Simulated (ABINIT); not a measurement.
# Ag3SI (Pm-3m): G0W0 with ABINIT, start to end, part 2 of 3

Aim: the G0W0 gap of Ag3SI (Pm-3m) on PBEsol with spin-orbit coupling, step by step.

ABINIT 10.8.3; PBEsol and many-body steps on it, plane waves. Known limits of the many-body steps: not at the basis limit; mesh may overstate the screening; screening head approximate; d shell near the gap, gap tends to lie low; coarse k mesh.

So far. Step 2 (Ground state): The gap is indirect, with the least direct gap 0.22 eV higher.

## (3) Bands along the symmetry lines

Level of this step: DFT, PBEsol with spin-orbit coupling, plane waves, norm-conserving pseudopotentials (ABINIT).

Levels along a band path, at the cheap level, show where the edges lie and whether the meshes to come will hold them.

The input, run.abi:

```
acell 3*1.0 Angstrom
rprim 
  4.890000000000 0.000000000000 0.000000000000
  0.000000000000 4.890000000000 0.000000000000
  0.000000000000 0.000000000000 4.890000000000
ntypat 3
znucl 47 16 53
natom 5
typat 1 1 1 2 3
xred 
  0.500000000000 0.500000000000 0.000000000000
  0.000000000000 0.500000000000 0.500000000000
  0.500000000000 0.000000000000 0.500000000000
  0.500000000000 0.500000000000 0.500000000000
  0.000000000000 0.000000000000 0.000000000000
pp_dirpath "pseudos"
pseudos "Ag.upf, S.upf, I.upf"
ecut 37
nspinor 2
iscf -2
irdden 1
kptopt 0
nkpt 26
kpt 
  0.00000000 0.00000000 0.00000000
  0.00000000 0.12500000 0.00000000
  0.00000000 0.25000000 0.00000000
  0.00000000 0.37500000 0.00000000
  0.00000000 0.50000000 0.00000000
  0.12500000 0.50000000 0.00000000
  0.25000000 0.50000000 0.00000000
  0.37500000 0.50000000 0.00000000
  0.50000000 0.50000000 0.00000000
  0.37500000 0.37500000 0.00000000
  0.25000000 0.25000000 0.00000000
  0.12500000 0.12500000 0.00000000
  0.00000000 0.00000000 0.00000000
  0.12500000 0.12500000 0.12500000
  0.25000000 0.25000000 0.25000000
  0.37500000 0.37500000 0.37500000
  0.50000000 0.50000000 0.50000000
  0.37500000 0.50000000 0.37500000
  0.25000000 0.50000000 0.25000000
  0.12500000 0.50000000 0.12500000
  0.00000000 0.50000000 0.00000000
  0.50000000 0.50000000 0.50000000
  0.50000000 0.50000000 0.37500000
  0.50000000 0.50000000 0.25000000
  0.50000000 0.50000000 0.12500000
  0.50000000 0.50000000 0.00000000
istwfk *1
nband 86
nbdbuf 6
tolwfr 1e-08
nstep 40
prtwf 0
prtvol 0
indata_prefix "in"
outdata_prefix "out"
tmpdata_prefix "tmp"
```

On the command line:

```
> OMP_NUM_THREADS=1 mpirun -n 4 abinit run.abi > log
```

Numbers of over 12 decimals in the logs are rounded to 6 here.

What it wrote:

```text
.Version 10.8.3 of ABINIT. v10.8.2 released Aug 2026.

 Symmetries : space group Pm -3 m (#221); Bravais cP (primitive cubic)
[... echo of the input left out ...]
== DATASET  1 ==================================================================
-   mpi_nproc: 4, omp_nthreads: 1 (-1 if OMP is not activated)

--- !DatasetInfo
iteration_state: {dtset: 1, }
dimensions: {natom: 5, nkpt: 26, mband: 86, nsppol: 1, nspinor: 2, nspden: 1, mpw: 8514, }
cutoff_energies: {ecut:  37.0, pawecutdg:  -1.0, }
electrons: {nelect:   7.00000000E+01, charge:   0.00000000E+00, occopt:   1.00000000E+00, tsmear:   1.00000000E-02, }

 Real(R)+Recip(G) space primitive vectors, cartesian coordinates (Bohr,Bohr^-1):
 R(1)=  9.2407608  0.0000000  0.0000000  G(1)=  0.1082162  0.0000000  0.0000000
 R(2)=  0.0000000  9.2407608  0.0000000  G(2)=  0.0000000  0.1082162  0.0000000
 R(3)=  0.0000000  0.0000000  9.2407608  G(3)=  0.0000000  0.0000000  0.1082162
 Unit cell volume ucvol=  7.8908389E+02 bohr^3
 Angles (23,13,12)=  9.00000000E+01  9.00000000E+01  9.00000000E+01 degrees

 getcut: wavevector=  0.0000  0.0000  0.0000  ngfft=  54  54  54
         ecut(hartree)=     37.000   => boxcut(ratio)=   2.13413

--- Pseudopotential description ------------------------------------------------
- Ag Generated using ONCVPSP code by D. R. Hamann
- 47.00000  19.00000  180509                  znucl, zion, pspdat
12 -116133 2 -1 1538                          pspcod,pspxc,lmax,lloc,mmax
     nproj     2     4     3     0
     spin-orbit psp
        nprojso     4     3     0
  pspatm : epsatm=   27.65903845
         --- l  ekb(1:nproj) -->
             0   -0.401281    9.562358
             1    3.398412   -0.136314   -0.004982    0.000061
             2   -1.637685   -0.399916   -0.000028
  spin-orbit 1    0.382171   -0.137591    0.014629   -0.000731
  spin-orbit 2    0.045122    0.011531   -0.000518
 pspatm: atomic psp has been read  and splines computed

- S Generated using ONCVPSP code by D. R. Hamann
- 16.00000   6.00000  180509                  znucl, zion, pspdat
12 -116133 2 -1 1146                          pspcod,pspxc,lmax,lloc,mmax
     nproj     2     3     2     0
     spin-orbit psp
        nprojso     3     3     0
  pspatm : epsatm=    8.72165897
         --- l  ekb(1:nproj) -->
             0    0.579683    6.834202
             1    3.284630    0.898160    0.000327
             2   -3.496773   -0.974222
  spin-orbit 1    0.096445   -0.028225    0.009538
  spin-orbit 2    0.001616    0.000365   -0.000196
 pspatm: atomic psp has been read  and splines computed

- I Generated using ONCVPSP code by D. R. Hamann
- 53.00000   7.00000  180509                  znucl, zion, pspdat
12 -116133 2 -1 1210                          pspcod,pspxc,lmax,lloc,mmax
     nproj     2     4     4     0
     spin-orbit psp
        nprojso     4     4     0
  pspatm : epsatm=   18.13292851
         --- l  ekb(1:nproj) -->
[...]
Non-SCF case, kpt   25 (  0.50000  0.50000  0.12500), residuals and eigenvalues=
[...]
5.1139E-01  5.1383E-01
 Non-SCF case, kpt   26 (  0.50000  0.50000  0.00000), residuals and eigenvalues=
[...]
5.1181E-01  5.1370E-01

--- !ResultsGS
iteration_state: {dtset: 1, }
comment   : Summary of ground state results
lattice_vectors:
- [  9.2407608,   0.0000000,   0.0000000, ]
- [  0.0000000,   9.2407608,   0.0000000, ]
- [  0.0000000,   0.0000000,   9.2407608, ]
lattice_lengths: [   9.24076,    9.24076,    9.24076, ]
lattice_angles: [ 90.000,  90.000,  90.000, ] # degrees, (23, 13, 12)
lattice_volume:   7.8908389E+02
convergence: {deltae:  0.000E+00, res2:  0.000E+00, residm:  9.987E-09, diffor:  0.000E+00, }
etotal    :  -4.88624521E+02
entropy   :   0.00000000E+00
fermie    :   2.18357014E-01
cartesian_stress_tensor: null
pressure_GPa: null
xred      :
- [  5.0000E-01,   5.0000E-01,   0.0000E+00, Ag]
- [  0.0000E+00,   5.0000E-01,   5.0000E-01, Ag]
- [  5.0000E-01,   0.0000E+00,   5.0000E-01, Ag]
- [  5.0000E-01,   5.0000E-01,   5.0000E-01,  S]
- [  0.0000E+00,   0.0000E+00,   0.0000E+00,  I]
cartesian_forces: null
force_length_stats: {min: null, max: null, mean: null, }

 Integrated electronic density in atomic spheres:
 ------------------------------------------------
 Atom  Sphere_radius  Integrated_density
[...]
================================================================================

 ----iterations are completed or convergence reached----

 Mean square residual over all n,k,spin=   57.657E-10; max=  99.875E-10
 reduced coordinates (array xred) for    5 atoms
[...]
0.500000000000      0.500000000000      0.500000000000
       0.000000000000      0.000000000000      0.000000000000

 cartesian coordinates (angstrom) at end:
    1      2.445000     2.445000     0.000000
    2      0.000000     2.445000     2.445000
    3      2.445000     0.000000     2.445000
    4      2.445000     2.445000     2.445000
    5      0.000000     0.000000     0.000000
 length scales=  1.889726125908  1.889726125908  1.889726125908 bohr
              =  1.000000000000  1.000000000000  1.000000000000 angstroms
 prteigrs : about to open file out_EIG
 Eigenvalues (hartree) for nkpt=  26  k points:
 kpt#   1, nband= 86, wtk=  1.00000, kpt=  0.0000  0.0000  0.0000 (reduced coord)
[...]
kpt#   2, nband= 86, wtk=  1.00000, kpt=  0.0000  0.1250  0.0000 (reduced coord)
[...]
kpt#   3, nband= 86, wtk=  1.00000, kpt=  0.0000  0.2500  0.0000 (reduced coord)
[...]
kpt#  25, nband= 86, wtk=  1.00000, kpt=  0.5000  0.5000  0.1250 (reduced coord)
[...]
0.44968    0.44968    0.49079    0.49080    0.51139    0.51383
 kpt#  26, nband= 86, wtk=  1.00000, kpt=  0.5000  0.5000  0.0000 (reduced coord)
[...]
0.17925    0.17925    0.20905    0.20905    0.21836    0.21836    0.24457    0.24457
   0.27936    0.27936    0.37681    0.37681    0.37776    0.37776    0.44647    0.44647
   0.45246    0.45246    0.49326    0.49331    0.51181    0.51370

== END DATASET(S) ==============================================================
================================================================================

 -outvars: echo values of variables after computation  --------
            nband          86
             nkpt          26
          spgroup         221
 [... the other variables as echoed above ...]

 Calculation completed.
```

Run time: 8.8 min. Hardware: 4 MPI ranks of Arm Neoverse V1, shared host; peak memory 0.96 GiB; 35 min of CPU time.

This step gave:

| Quantity | Value |
| --- | --- |
| gap | 0.4917 eV |
| k of the valence top | 0.5, 0.5, 0 |
| k of the conduction bottom | 0, 0, 0 |
| least direct gap | 0.7132 eV |

The gap is 0.492 eV, as in the run before at this level.

The electronic bands at the labelled points (eV, zero at the top of the highest filled band):

```tsv
point	band 67	band 68	band 69	band 70	band 71	band 72	band 73	band 74
Γ	-1.61	-1.61	-1.61	-1.61	0.49	0.49	1.77	1.77
X	-1.58	-1.58	-1.19	-1.19	2.35	2.35	3.07	3.07
M	-0.25	-0.25	0.00	0.00	0.71	0.71	1.66	1.66
Γ	-1.61	-1.61	-1.61	-1.61	0.49	0.49	1.77	1.77
R	-1.29	-1.29	-1.14	-1.14	4.40	4.40	4.84	4.84
X	-1.58	-1.58	-1.19	-1.19	2.35	2.35	3.07	3.07
jump to R	-1.29	-1.29	-1.14	-1.14	4.40	4.40	4.84	4.84
M	-0.25	-0.25	0.00	0.00	0.71	0.71	1.66	1.66
```

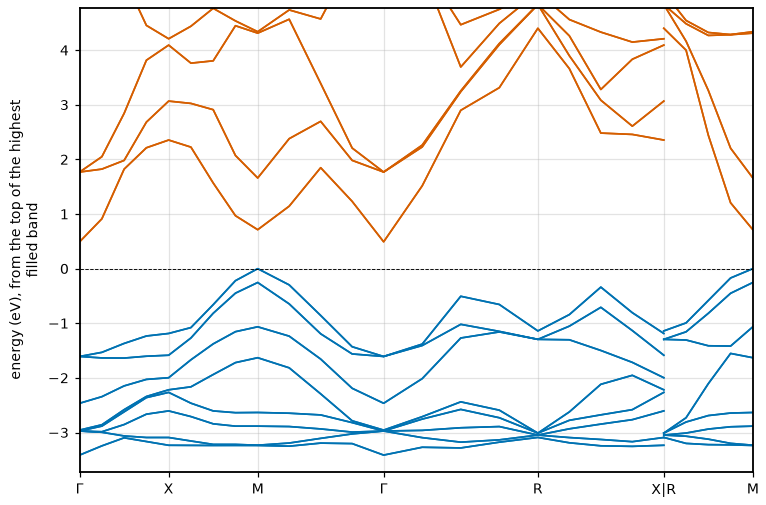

Electronic bands along the path; lines of filled and empty bands in two colours.

## (4) Empty states on the mesh, 2×2×2 mesh, 202 bands

The sums over transitions need many empty states on a uniform mesh; this step solves for them.

The input, run.abi:

```
acell 3*1.0 Angstrom
rprim 
  4.890000000000 0.000000000000 0.000000000000
  0.000000000000 4.890000000000 0.000000000000
  0.000000000000 0.000000000000 4.890000000000
ntypat 3
znucl 47 16 53
natom 5
typat 1 1 1 2 3
xred 
  0.500000000000 0.500000000000 0.000000000000
  0.000000000000 0.500000000000 0.500000000000
  0.500000000000 0.000000000000 0.500000000000
  0.500000000000 0.500000000000 0.500000000000
  0.000000000000 0.000000000000 0.000000000000
pp_dirpath "pseudos"
pseudos "Ag.upf, S.upf, I.upf"
ecut 37
nspinor 2
ngkpt 2 2 2
nshiftk 1
shiftk 0 0 0
kptopt 1
chksymbreak 0
iscf -2
irdden 1
istwfk *1
nband 202
nbdbuf 18
tolwfr 1e-09
nstep 60
prtvol 0
indata_prefix "in"
outdata_prefix "out"
tmpdata_prefix "tmp"
```

What it wrote:

```text
.Version 10.8.3 of ABINIT. v10.8.2 released Aug 2026.

 Symmetries : space group Pm -3 m (#221); Bravais cP (primitive cubic)
[... echo of the input left out ...]
== DATASET  1 ==================================================================
-   mpi_nproc: 4, omp_nthreads: 1 (-1 if OMP is not activated)

--- !DatasetInfo
iteration_state: {dtset: 1, }
dimensions: {natom: 5, nkpt: 4, mband: 202, nsppol: 1, nspinor: 2, nspden: 1, mpw: 8480, }
cutoff_energies: {ecut:  37.0, pawecutdg:  -1.0, }
electrons: {nelect:   7.00000000E+01, charge:   0.00000000E+00, occopt:   1.00000000E+00, tsmear:   1.00000000E-02, }

 Real(R)+Recip(G) space primitive vectors, cartesian coordinates (Bohr,Bohr^-1):
 R(1)=  9.2407608  0.0000000  0.0000000  G(1)=  0.1082162  0.0000000  0.0000000
 R(2)=  0.0000000  9.2407608  0.0000000  G(2)=  0.0000000  0.1082162  0.0000000
 R(3)=  0.0000000  0.0000000  9.2407608  G(3)=  0.0000000  0.0000000  0.1082162
 Unit cell volume ucvol=  7.8908389E+02 bohr^3
 Angles (23,13,12)=  9.00000000E+01  9.00000000E+01  9.00000000E+01 degrees

 getcut: wavevector=  0.0000  0.0000  0.0000  ngfft=  54  54  54
         ecut(hartree)=     37.000   => boxcut(ratio)=   2.13413

--- Pseudopotential description ------------------------------------------------
- Ag Generated using ONCVPSP code by D. R. Hamann
- 47.00000  19.00000  180509                  znucl, zion, pspdat
12 -116133 2 -1 1538                          pspcod,pspxc,lmax,lloc,mmax
     nproj     2     4     3     0
     spin-orbit psp
        nprojso     4     3     0
  pspatm : epsatm=   27.65903845
         --- l  ekb(1:nproj) -->
             0   -0.401281    9.562358
             1    3.398412   -0.136314   -0.004982    0.000061
             2   -1.637685   -0.399916   -0.000028
  spin-orbit 1    0.382171   -0.137591    0.014629   -0.000731
  spin-orbit 2    0.045122    0.011531   -0.000518
 pspatm: atomic psp has been read  and splines computed

- S Generated using ONCVPSP code by D. R. Hamann
- 16.00000   6.00000  180509                  znucl, zion, pspdat
12 -116133 2 -1 1146                          pspcod,pspxc,lmax,lloc,mmax
     nproj     2     3     2     0
     spin-orbit psp
        nprojso     3     3     0
  pspatm : epsatm=    8.72165897
         --- l  ekb(1:nproj) -->
             0    0.579683    6.834202
             1    3.284630    0.898160    0.000327
             2   -3.496773   -0.974222
  spin-orbit 1    0.096445   -0.028225    0.009538
  spin-orbit 2    0.001616    0.000365   -0.000196
 pspatm: atomic psp has been read  and splines computed

- I Generated using ONCVPSP code by D. R. Hamann
- 53.00000   7.00000  180509                  znucl, zion, pspdat
12 -116133 2 -1 1210                          pspcod,pspxc,lmax,lloc,mmax
     nproj     2     4     4     0
     spin-orbit psp
        nprojso     4     4     0
  pspatm : epsatm=   18.13292851
         --- l  ekb(1:nproj) -->
[...]
Non-SCF case, kpt    1 (  0.00000  0.00000  0.00000), residuals and eigenvalues=
  7.57E-10  9.03E-10  4.47E-10  7.63E-10  8.41E-10  9.98E-10  2.26E-10  3.84E-10
  3.74E-10  7.05E-10  3.50E-10  9.93E-10  2.43E-10  3.83E-10  2.98E-10  4.29E-10
  6.95E-10  8.58E-10  2.35E-10  2.60E-10  7.92E-10  9.82E-10  6.19E-10  9.81E-10
[...]
1.37E-05  1.17E-04
 -3.1295E+00 -3.1295E+00 -3.1295E+00 -3.1295E+00 -3.1295E+00 -3.1295E+00
 -1.9200E+00 -1.9200E+00 -1.9200E+00 -1.9200E+00 -1.9198E+00 -1.9198E+00
 -1.7336E+00 -1.7336E+00 -1.7332E+00 -1.7332E+00 -1.7332E+00 -1.7332E+00
[...]
1.3190E+00  1.3190E+00  1.3190E+00  1.3190E+00  1.3615E+00  1.3615E+00
  1.3615E+00  1.3615E+00  1.3631E+00  1.3631E+00  1.3631E+00  1.3631E+00
  1.4309E+00  1.4310E+00  1.4312E+00  1.4314E+00
 prteigrs : prtvol=0 or 1, do not print more k-points.

--- !ResultsGS
iteration_state: {dtset: 1, }
comment   : Summary of ground state results
lattice_vectors:
- [  9.2407608,   0.0000000,   0.0000000, ]
- [  0.0000000,   9.2407608,   0.0000000, ]
- [  0.0000000,   0.0000000,   9.2407608, ]
lattice_lengths: [   9.24076,    9.24076,    9.24076, ]
lattice_angles: [ 90.000,  90.000,  90.000, ] # degrees, (23, 13, 12)
lattice_volume:   7.8908389E+02
convergence: {deltae:  0.000E+00, res2:  0.000E+00, residm:  9.990E-10, diffor:  0.000E+00, }
etotal    :  -4.88624521E+02
entropy   :   0.00000000E+00
fermie    :   2.18357014E-01
cartesian_stress_tensor: null
pressure_GPa: null
xred      :
- [  5.0000E-01,   5.0000E-01,   0.0000E+00, Ag]
- [  0.0000E+00,   5.0000E-01,   5.0000E-01, Ag]
- [  5.0000E-01,   0.0000E+00,   5.0000E-01, Ag]
- [  5.0000E-01,   5.0000E-01,   5.0000E-01,  S]
- [  0.0000E+00,   0.0000E+00,   0.0000E+00,  I]
cartesian_forces: null
force_length_stats: {min: null, max: null, mean: null, }

 Integrated electronic density in atomic spheres:
 ------------------------------------------------
 Atom  Sphere_radius  Integrated_density
[...]
================================================================================

 ----iterations are completed or convergence reached----

 Mean square residual over all n,k,spin=   52.923E-11; max=  99.895E-11
 reduced coordinates (array xred) for    5 atoms
[...]
0.500000000000      0.500000000000      0.500000000000
       0.000000000000      0.000000000000      0.000000000000

 cartesian coordinates (angstrom) at end:
[...]
4      2.445000     2.445000     2.445000
    5      0.000000     0.000000     0.000000
 length scales=  1.889726125908  1.889726125908  1.889726125908 bohr
              =  1.000000000000  1.000000000000  1.000000000000 angstroms
 prteigrs : about to open file out_EIG
 Eigenvalues (hartree) for nkpt=   4  k points:
 kpt#   1, nband=202, wtk=  0.12500, kpt=  0.0000  0.0000  0.0000 (reduced coord)
[...]
1.30619    1.30619    1.31899    1.31899    1.31899    1.31899    1.36152    1.36152
   1.36152    1.36152    1.36306    1.36306    1.36308    1.36308    1.43090    1.43103
   1.43124    1.43141
 prteigrs : prtvol=0 or 1, do not print more k-points.

== END DATASET(S) ==============================================================
================================================================================

 -outvars: echo values of variables after computation  --------
            nband         202
             nkpt           4
          spgroup         221
 [... the other variables as echoed above ...]

 Calculation completed.
```

Wall time 4 min (4 MPI ranks); peak memory 0.63 GiB; 16 min of CPU time.

Numbers from this step:

```
gap                                                           : 0.4917 eV
k of the valence top                                          : 0.5, 0.5, 0
k of the conduction bottom                                    : 0, 0, 0
least direct gap                                              : 0.7132 eV
k points computed                                             : 4
lowest point of the top converged band, above the valence top : 29.60 eV
```

On this mesh the gap is 0.492 eV.

## (5) Screening, 2×2×2 mesh, 184 bands, screening to 98 eV

The RPA dielectric matrix is built and inverted for each q.

This step: RPA screening on PBEsol with spin-orbit coupling, plane waves, norm-conserving pseudopotentials.

run.abi, as its differences from that of step 4:

```diff
@@ -24,10 +24,11 @@
 chksymbreak 0
-iscf -2
-irdden 1
 istwfk *1
-nband 202
-nbdbuf 18
-tolwfr 1e-09
-nstep 60
-prtvol 0
+occopt 1
+irdwfk 1
+optdriver 3
+nband 184
+ecuteps 3.6
+inclvkb 0
+awtr 1
+symchi 1
 indata_prefix "in"
```

What it wrote:

```text
.Version 10.8.3 of ABINIT. v10.8.2 released Aug 2026.

 Symmetries : space group Pm -3 m (#221); Bravais cP (primitive cubic)
[... echo of the input left out ...]
== DATASET  1 ==================================================================
-   mpi_nproc: 4, omp_nthreads: 1 (-1 if OMP is not activated)

--- !DatasetInfo
iteration_state: {dtset: 1, }
dimensions: {natom: 5, nkpt: 4, mband: 184, nsppol: 1, nspinor: 2, nspden: 1, mpw: 8480, }
cutoff_energies: {ecut:  37.0, pawecutdg:  -1.0, }
electrons: {nelect:   7.00000000E+01, charge:   0.00000000E+00, occopt:   1.00000000E+00, tsmear:   1.00000000E-02, }

 SCREENING: Calculation of the susceptibility and dielectric matrices

 Based on a program developped by R.W. Godby, V. Olevano, G. Onida, and L. Reining.
 Incorporated in ABINIT by V. Olevano, G.-M. Rignanese, and M. Torrent.
.Using double precision arithmetic ; gwpc =  8

[... cell and pseudopotentials left out ...]
--------------------------------------------------------------------------------

 ==== K-mesh for the wavefunctions ====
 Number of points in the irreducible wedge :     4
[... list of points left out ...]
 Together with 48 symmetry operations and time-reversal symmetry
 yields     8 points in the full Brillouin Zone.

 ==== Q-mesh for the screening function ====
 Number of points in the irreducible wedge :     4
[... list of points left out ...]
 Together with 48 symmetry operations and time-reversal symmetry
 yields     8 points in the full Brillouin Zone.

 setmesh: FFT mesh size selected  =    36x   36x   36
          total number of points  =        46656

 vcoul_init : cutoff-mode = AUXILIARY_FUNCTION
 q-points for optical limit:   1
     1)      0.000010    0.000020    0.000030

- screening: taking advantage of time-reversal symmetry
- Maximum band index for partially occupied states nbvw = 70
- Remaining bands to be divided among processors   nbcw = 114
- Number of bands treated by each node ~28

 Number of electrons calculated from density =   70.0000; Expected =   70.0000
 average of density, n =  0.088710
 r_s =    1.3910
 omega_plasma =   28.7305 [eV]

 calculating chi0 at frequencies [eV] :
  1    0.000000E+00    0.000000E+00
  2    0.000000E+00    2.873049E+01

--------------------------------------------------------------------------------
  q-point number  1        q = ( 0.000000, 0.000000, 0.000000) [r.l.u.]
--------------------------------------------------------------------------------
[... chi0 elements left out ...]
 For q-point:  0.000010 0.000020 0.000030
  dielectric constant =  26.2018
  dielectric constant without local fields =  27.9338

  Average fulfillment of the sum rule on Im[epsilon] for q-point    1 :     31.61  [%]
[... wings left out ...]
  q-point number  2        q = ( 0.500000, 0.000000, 0.000000) [r.l.u.]
--------------------------------------------------------------------------------
[... chi0 elements left out ...]
  Average fulfillment of the sum rule on Im[epsilon] for q-point    2 :     38.47  [%]

 [... 2 further q-points ...]
```

The job ended after 86 s (4 MPI ranks; peak memory 3 GiB; 5.8 min of CPU time).

This step gave:

```
ε∞ with local fields, on this mesh, along the program's q direction : 26.20
the same without local fields                                       : 27.93
plasma frequency                                                    : 28.73 eV
plane waves in the screening matrix                                 : 251
```

Local fields lower ε∞ by 6 %. On a Γ-centred mesh this coarse the value itself is usually too large, while a short band sum pulls it down.

(Part 2 of 3 ends here.)

[Paths, hosts, dates, memory and timing lines, banners, echoed tables and standing remarks are left out of the program output.]

[Logs are printed without paths, hosts, clocks, repeated set-up lines and the standing remarks that a program may print on its own settings, such as how far it seeks lower states.]

[Runs of the session that timed out or met a known fault of the program may be left out.]

[Hosts, paths, dates, database ids (printed as entryN), source tags and the programs' standing remarks are cut or masked in the printed files.]

[G0W0 gaps are taken among the corrected bands and points alone; a level outside them can change the order at an edge.]

[Where the unnamed code stands beside ABINIT at settings called matched, ABINIT's density can come from a denser mesh and the files from another edition; pairs whose starting gaps differed by over 0.03 eV were left out, so agreement reads better than it is.]
